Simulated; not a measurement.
# Magnetic order in a calculation of GdSi

GdSi in the orthorhombic space group Pnma. Collinear spins, LDA+U. Arrows show the moments; their direction in space is only a way to draw them. Other atoms are drawn small. Thin lines mark a cell that repeats in the calculation.

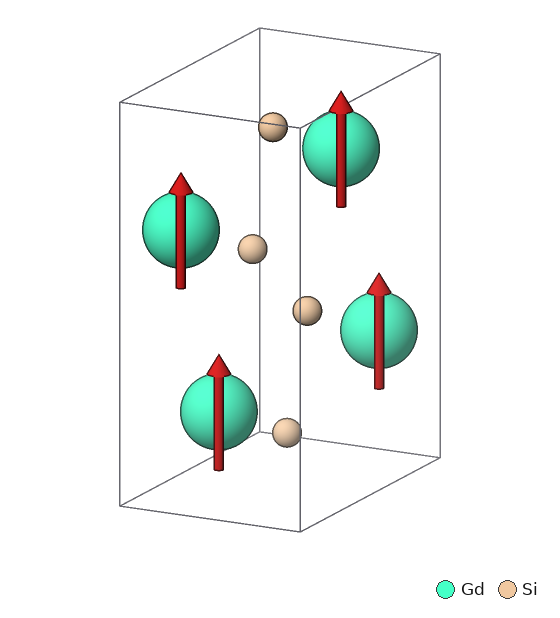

The Gd atoms carry 7.12 μB each, as the program attributes them to the atoms. All Gd moments point the same way: the order is ferromagnetic. One run doesn't tell whether another order has a lower energy.

The run (SCF and magnetic anisotropy, from a saved state, LDA+U, spin-polarised, GdSi, 8 atoms, k-mesh 6×12×8, cutoff 420 eV) took 5.7 min on 4 threads of Arm Neoverse V1, shared host. The earlier runs whose files it reads are not counted.
